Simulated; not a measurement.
# Phonon dispersion of LuAs

LuAs, cubic, space group Fm3̄m (No. 225), a = 5.547 Å. The plot shows phonons computed with LDA by linear response on a 4 × 4 × 4 mesh of wavevectors (a plane-wave cutoff of 420 eV and 12 × 12 × 12 k-points), at the computed lattice constants.

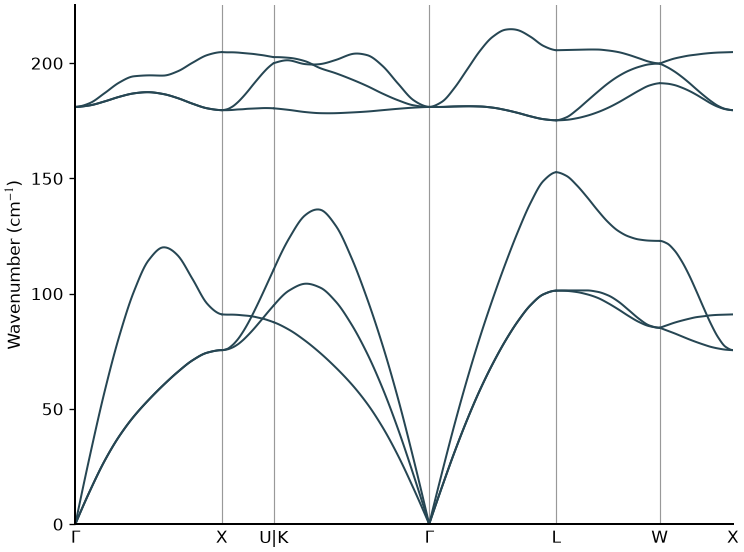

Six branches are drawn, three for each of the two atoms of the primitive cell. The highest frequency on these lines is 214 cm⁻¹, between L and Γ, about 40 % of the way from L. A gap from 153 to 175 cm⁻¹ parts the acoustic from the optical branches on these lines. The slopes of the acoustic branches next to Γ give speeds of sound towards X of 2.4 km/s for the two transverse waves and 5.0 km/s for the longitudinal one. Along Γ–X, for example, the two lowest branches coincide: they are the transverse acoustic pair, which reaches 75.5 cm⁻¹ at X. The zero-point energy comes to 26.6 meV per atom.

| point | frequencies (cm⁻¹) |
| --- | --- |
| Γ | 0.0 (3×), 181 (3×) |
| X | 75.5 (2×), 91.0, 180 (2×), 205 |
| U, K | 87.6, 94.9, 110, 180, 200, 203 |
| L | 101 (2×), 153, 175 (2×), 206 |
| W | 85.2 (2×), 123, 191, 200 (2×) |

Run time: 11 min on 4 threads of AMD EPYC 7R43 (Zen 3), shared host (DFPT phonons, LDA, LuAs, 2 atoms, k-mesh 12×12×12, cutoff 420 eV, q-mesh 4×4×4).
